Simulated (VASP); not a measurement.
**NiPS3 with PBEsol + D3(BJ) + U: from relaxation to properties**

What structure and properties does PBEsol + D3(BJ) + U give NiPS3, and how near are they to the measured ones? The steps: relaxing cell and atoms (PBEsol + D3(BJ) + U), second relaxation, single point with fields (PBEsol + D3(BJ) + U), band structure (PBEsol + D3(BJ) + U), total and projected DOS (PBEsol + D3(BJ) + U), optical spectrum (PBEsol + D3(BJ) + U) and vibrations at Γ (PBEsol + D3(BJ) + U). Left out of this account: 1 further run (relaxation: it shows nothing beyond the runs told). The start is a computed cell from the Materials Project.

Main program and level: VASP 6.6.1; PBEsol with D3(BJ), DFT+U (Ni d 4 eV), spin-polarised from a ferromagnetic start; plane waves and PAW (Ni, P, S).

**What experiment says.**

“Quasi-2D magnetic correlations in Ni2P2S6 probed by 31P NMR” (2020, arxiv:2004.05403) reports for Ni2P2S6, monoclinic layered, by single-crystal XRD (chemical vapour transport crystal with stacking faults, 293 K): lattice constant a 5.8165 ± 0.0007 Å [room-temperature cell; refinement shows partial Ni and P site occupancies, linked to …]; lattice constant b 10.0737 ± 0.0012 Å [room-temperature cell; refinement shows partial Ni and P site occupancies, linked to …]; lattice constant c 6.6213 ± 0.0008 Å [room-temperature cell; refinement shows partial Ni and P site occupancies, linked to …].

“Spin wave Hamiltonian and anomalous scattering in NiPS3” (2023, arxiv:2302.07242) quotes from earlier work for NiPS3, monoclinic layered honeycomb (bulk crystal): moment of Ni (static ordered moment per Ni) 1.05 μB [Literature value quoted in discussion; moment reduced by quantum fluctuations].

## (1) Set-up

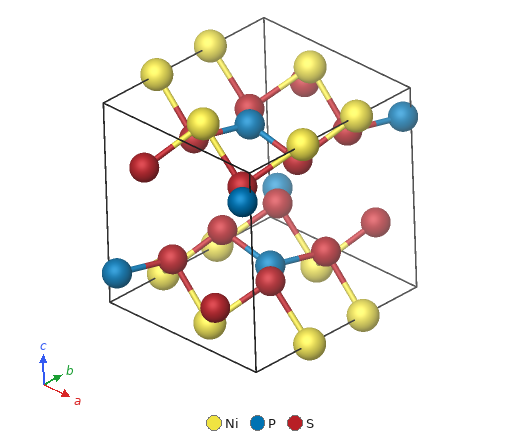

Start, viewed slightly off an axis; nickel yellow, phosphorus blue, sulfur red. This picture shows the conventional cell, with its axes. Some periodic images of atoms are drawn too.

As a file:

```cif
data_structure
_symmetry_space_group_name_H-M 'P 1'
_symmetry_Int_Tables_number 1
_cell_length_a 5.8214
_cell_length_b 5.8214
_cell_length_c 6.8959
_cell_angle_alpha 98.026
_cell_angle_beta 98.026
_cell_angle_gamma 120.021
_cell_volume 194.29
loop_
_atom_site_label
_atom_site_type_symbol
_atom_site_fract_x
_atom_site_fract_y
_atom_site_fract_z
_atom_site_occupancy
Ni1 Ni 0.33313 0.66687 0.00000 1
Ni2 Ni 0.66687 0.33313 0.00000 1
P3 P 0.05521 0.05521 0.16488 1
P4 P 0.94479 0.94479 0.83512 1
S5 S 0.07629 0.42205 0.22923 1
S6 S 0.57795 0.92371 0.77077 1
S7 S 0.26952 0.26952 0.77065 1
S8 S 0.73048 0.73048 0.22935 1
S9 S 0.42205 0.07629 0.22923 1
S10 S 0.92371 0.57795 0.77077 1
```

## (2) Relaxing cell and atoms (PBEsol + D3(BJ) + U)

Properties are meant for the cell that this level of theory prefers, so cell and atoms are relaxed first (ISIF = 3) until forces and stress are small; EDIFFG sets the threshold. PBEsol restores the gradient expansion of exchange and is tuned for the cells of solids. A dispersion term adds the long-range attraction that semilocal functionals lack. D3 with Becke-Johnson damping keeps a finite attraction at short range. A Hubbard U penalises fractional filling of the localised shell, which semilocal functionals favour.

INCAR reads:

```
SYSTEM = NiPS3
PREC = Accurate
ENCUT = 400
EDIFF = 1E-06
NELM = 100
ISMEAR = 0
SIGMA = 0.05
LREAL = .FALSE.
ALGO = Normal
GGA = PS
IVDW = 12
NBANDS = 48
ISPIN = 2
MAGMOM = 1 1 0 0 0 0 0 0 0 0
LDAU = .TRUE.
LDAUTYPE = 2
LDAUL = 2 -1 -1
LDAUU = 4 0 0
LDAUJ = 0 0 0
LDAUPRINT = 1
LASPH = .TRUE.
LMAXMIX = 4
LORBIT = 11
LWAVE = .FALSE.
LCHARG = .FALSE.
KPAR = 8
IBRION = 2
NSW = 60
ISIF = 3
EDIFFG = -0.01
```

POSCAR reads:

```
NiPS3
1.0
    2.9097750000     -5.0420210000      0.0000000000
    2.9097750000      5.0420210000      0.0000000000
   -1.9263320000      0.0000000000      6.6214300000
Ni P S
2 2 6
Direct
    0.3331320000      0.6668680000      0.0000000000
    0.6668680000      0.3331320000      0.0000000000
    0.0552140000      0.0552140000      0.1648810000
    0.9447860000      0.9447860000      0.8351190000
    0.0762910000      0.4220480000      0.2292310000
    0.5779520000      0.9237090000      0.7707690000
    0.2695210000      0.2695210000      0.7706540000
    0.7304790000      0.7304790000      0.2293460000
    0.4220480000      0.0762910000      0.2292310000
    0.9237090000      0.5779520000      0.7707690000
```

KPOINTS reads:

```
Automatic mesh
0
Gamma
5 5 4
0 0 0
```

PAW data sets: Ni, P and S (PBE family, release 64).

Command:

```
$ mpirun -np 8 vasp_std
```

What it wrote:

```text
[banner, memory and clock lines left out]
running    8 mpi-ranks, on    1 nodes
 distrk:  each k-point on    1 cores,    8 groups
 distr:  one band on    1 cores,    1 groups

 POSCAR found type information on POSCAR NiP S
 POSCAR found :  3 types and      10 ions
|                                                                             |
|           W    W    AA    RRRRR   N    N  II  N    N   GGGG   !!!           |
|           W    W   A  A   R    R  NN   N  II  NN   N  G    G  !!!           |
|           W    W  A    A  R    R  N N  N  II  N N  N  G       !!!           |
|           W WW W  AAAAAA  RRRRR   N  N N  II  N  N N  G  GGG   !            |
|           WW  WW  A    A  R   R   N   NN  II  N   NN  G    G                |
|           W    W  A    A  R    R  N    N  II  N    N   GGGG   !!!           |
|                                                                             |
|     For optimal performance we recommend to set                             |
|       NCORE = 2 up to number-of-cores-per-socket                            |
|     NCORE specifies how many cores store one orbital (NPAR=cpu/NCORE).      |
|     This setting can greatly improve the performance of VASP for DFT.       |
|     The default, NCORE=1 might be grossly inefficient on modern             |
|     multi-core architectures or massively parallel machines. Do your        |
|     Unfortunately you need to use the default for GW and RPA                |
|     calculations (for HF NCORE is supported but not extensively tested      |
|     yet).                                                                   |
|                                                                             |

|                                                                             |
|               ----> ADVICE to this user running VASP <----                  |
|                                                                             |
|     You enforced a specific xc type in the INCAR file but a different       |
|     [... a line on the potential file left out ...]
|     I HOPE YOU KNOW WHAT YOU ARE DOING!                                     |
|                                                                             |

 LDA part: xc-table for (Slater+PW92), standard interpolation
 POSCAR, INCAR and KPOINTS ok, starting setup
 FFT: planning ... GRIDC
 FFT: planning ... GRID_SOFT
 FFT: planning ... GRID
 WAVECAR not read
 entering main loop
       N       E                     dE             d eps       ncg     rms          rms(c)
DAV:   1     0.436423002965E+03    0.43642E+03   -0.23362E+04  6336   0.107E+03
DAV:   2     0.509425023704E+01   -0.43133E+03   -0.40353E+03  6832   0.268E+02
DAV:   3    -0.474237810467E+02   -0.52518E+02   -0.50806E+02  7928   0.106E+02
DAV:   4    -0.492285782591E+02   -0.18048E+01   -0.17936E+01  7792   0.214E+01
DAV:   5    -0.492872918203E+02   -0.58714E-01   -0.58683E-01  8544   0.383E+00    0.285E+01
DAV:   6    -0.496680189263E+02   -0.38073E+00   -0.27979E+01  8184   0.784E+01    0.251E+01
DAV:   7    -0.489024273022E+02    0.76559E+00   -0.89955E+00  7968   0.542E+01    0.128E+01
DAV:   8    -0.494241352748E+02   -0.52171E+00   -0.16565E+00  8680   0.794E+00    0.653E+00
DAV:   9    -0.492418177405E+02    0.18232E+00   -0.66685E-01  8176   0.178E+01    0.135E+00
DAV:  10    -0.492691513371E+02   -0.27334E-01   -0.25799E-01  9304   0.320E+00    0.864E-01
DAV:  11    -0.492683241085E+02    0.82723E-03   -0.37249E-02  8824   0.262E+00    0.433E-01
DAV:  12    -0.492686729608E+02   -0.34885E-03   -0.45864E-03  8896   0.942E-01    0.174E-01
DAV:  13    -0.492689555683E+02   -0.28261E-03   -0.76879E-04  9472   0.236E-01    0.958E-02
DAV:  14    -0.492690623363E+02   -0.10677E-03   -0.21297E-04  8000   0.825E-02    0.608E-02
DAV:  15    -0.492690961764E+02   -0.33840E-04   -0.53640E-05  8856   0.152E-01    0.189E-02
DAV:  16    -0.492691053774E+02   -0.92010E-05   -0.37857E-05  8520   0.334E-02    0.118E-02
DAV:  17    -0.492691064866E+02   -0.11093E-05   -0.31749E-06  6688   0.117E-02    0.682E-03
DAV:  18    -0.492691069278E+02   -0.44120E-06   -0.86836E-07  5048   0.116E-02
   1 F= -.51785205E+02 E0= -.51785205E+02  d E =-.517852E+02  mag=     4.0000
 curvature:   0.00 expect dE= 0.000E+00 dE for cont linesearch  0.000E+00
 trial: gam= 0.00000 g(F)=  0.155E-01 g(S)=  0.358E+00 ort = 0.000E+00 (trialstep = 0.100E+01)
 search vector abs. value=  0.374E+00
 bond charge predicted
       N       E                     dE             d eps       ncg     rms          rms(c)
DAV:   1    -0.513382914839E+02   -0.20692E+01   -0.35614E+01  7800   0.609E+01    0.133E+01
DAV:   2    -0.501977739371E+02    0.11405E+01   -0.15095E+01  7472   0.750E+01    0.152E+01
DAV:   3    -0.492153375380E+02    0.98244E+00   -0.35233E+00  7296   0.398E+01    0.374E+00
DAV:   4    -0.492282703534E+02   -0.12933E-01   -0.12273E+00  9624   0.112E+01    0.314E+00
DAV:   5    -0.491484149431E+02    0.79855E-01   -0.37503E-01  8776   0.905E+00    0.147E+00
DAV:   6    -0.491407457319E+02    0.76692E-02   -0.30804E-02  9984   0.177E+00    0.795E-01
DAV:   7    -0.491393436264E+02    0.14021E-02   -0.11649E-02  7456   0.648E-01    0.338E-01
DAV:   8    -0.491387502582E+02    0.59337E-03   -0.12282E-03  9088   0.496E-01    0.171E-01
DAV:   9    -0.491387024573E+02    0.47801E-04   -0.46034E-04  8112   0.106E-01    0.100E-01
DAV:  10    -0.491386969028E+02    0.55545E-05   -0.14285E-04  9584   0.160E-01    0.482E-02
DAV:  11    -0.491387040621E+02   -0.71593E-05   -0.29179E-05  8808   0.549E-02    0.115E-02
DAV:  12    -0.491387041285E+02   -0.66422E-07   -0.32988E-06  6000   0.117E-02
   2 F= -.51840016E+02 E0= -.51840016E+02  d E =-.548112E-01  mag=     4.0000
[... from here on, the cycles between the ionic steps are left out ...]
   3 F= -.51899134E+02 E0= -.51899134E+02  d E =-.113929E+00  mag=     4.0000
   4 F= -.51934617E+02 E0= -.51934617E+02  d E =-.354824E-01  mag=     4.0000
   5 F= -.51942475E+02 E0= -.51942475E+02  d E =-.433408E-01  mag=     4.0000
   6 F= -.51963586E+02 E0= -.51963586E+02  d E =-.211108E-01  mag=     4.0000
   7 F= -.51989691E+02 E0= -.51989691E+02  d E =-.472155E-01  mag=     4.0000
   8 F= -.52005171E+02 E0= -.52005171E+02  d E =-.154800E-01  mag=     4.0000
   9 F= -.52046617E+02 E0= -.52046617E+02  d E =-.569268E-01  mag=     4.0000
  10 F= -.52099952E+02 E0= -.52099952E+02  d E =-.110261E+00  mag=     4.0000
  11 F= -.52000005E+02 E0= -.52000005E+02  d E =-.103148E-01  mag=     4.0000
  12 F= -.52104157E+02 E0= -.52104157E+02  d E =-.114467E+00  mag=     4.0000
  13 F= -.52094055E+02 E0= -.52094055E+02  d E =0.101019E-01  mag=     4.0000
  14 F= -.52110326E+02 E0= -.52110326E+02  d E =-.616810E-02  mag=     4.0000
  15 F= -.52112464E+02 E0= -.52112464E+02  d E =-.213799E-02  mag=     4.0000
  16 F= -.52112472E+02 E0= -.52112472E+02  d E =-.214624E-02  mag=     4.0000
  17 F= -.52112403E+02 E0= -.52112403E+02  d E =0.689758E-04  mag=     4.0000
  18 F= -.52112628E+02 E0= -.52112628E+02  d E =-.155949E-03  mag=     4.0000
  19 F= -.52112714E+02 E0= -.52112714E+02  d E =-.864428E-04  mag=     4.0000
  20 F= -.52112715E+02 E0= -.52112715E+02  d E =-.875079E-04  mag=     4.0000
  21 F= -.52112708E+02 E0= -.52112708E+02  d E =0.683978E-05  mag=     4.0000
  22 F= -.52112736E+02 E0= -.52112736E+02  d E =-.210009E-04  mag=     4.0000
  23 F= -.52112753E+02 E0= -.52112753E+02  d E =-.168480E-04  mag=     4.0000
  24 F= -.52112757E+02 E0= -.52112757E+02  d E =-.204084E-04  mag=     4.0000
 curvature:  -0.39 expect dE=-0.155E-04 dE for cont linesearch -0.948E-06
 ZBRENT: interpolating
 opt :   0.5997  next Energy=   -52.112758 (dE=-0.214E-04)
 bond charge predicted
       N       E                     dE             d eps       ncg     rms          rms(c)
DAV:   1    -0.492033650576E+02   -0.18958E-03   -0.66108E-05  6920   0.527E-02    0.133E-02
DAV:   2    -0.492033645962E+02    0.46144E-06   -0.22202E-05  7808   0.881E-02    0.166E-02
DAV:   3    -0.492033636149E+02    0.98132E-06   -0.42696E-06  6424   0.455E-02
  25 F= -.52112756E+02 E0= -.52112756E+02  d E =-.197801E-04  mag=     4.0000
 curvature:  -0.41 expect dE=-0.201E-04 dE for cont linesearch -0.214E-05
 trial: gam= 0.00000 g(F)=  0.161E-04 g(S)=  0.329E-04 ort = 0.180E-04 (trialstep = 0.944E+00)
 search vector abs. value=  0.490E-04
 reached required accuracy - stopping structural energy minimisation
```

It took 11 min on 8 MPI ranks of Intel Xeon 6975P-C (Granite Rapids), shared host; peak memory 4.6 GiB; 86 min of CPU time.

Lines that name or quote the potential files are left out of all logs, and their timing lines are given in words.

(Part 1 of 8 ends here.)

[Lines on the potential files, build, host, timing and source positions are cut from VASP's logs without a mark.]

[Logs are printed without paths, hosts, clocks, repeated set-up lines and the standing remarks that a program may print on its own settings, such as how far it seeks lower states.]

[Hosts, paths, dates, database ids (printed as entryN), source tags and the programs' standing remarks are cut or masked in the printed files.]

[A measured line is paired with the nearest computed mode of its activity, which favours agreement.]

[In band tables of VASP the shares of atoms and orbitals are scaled to a sum of 1 inside the atoms' spheres.]
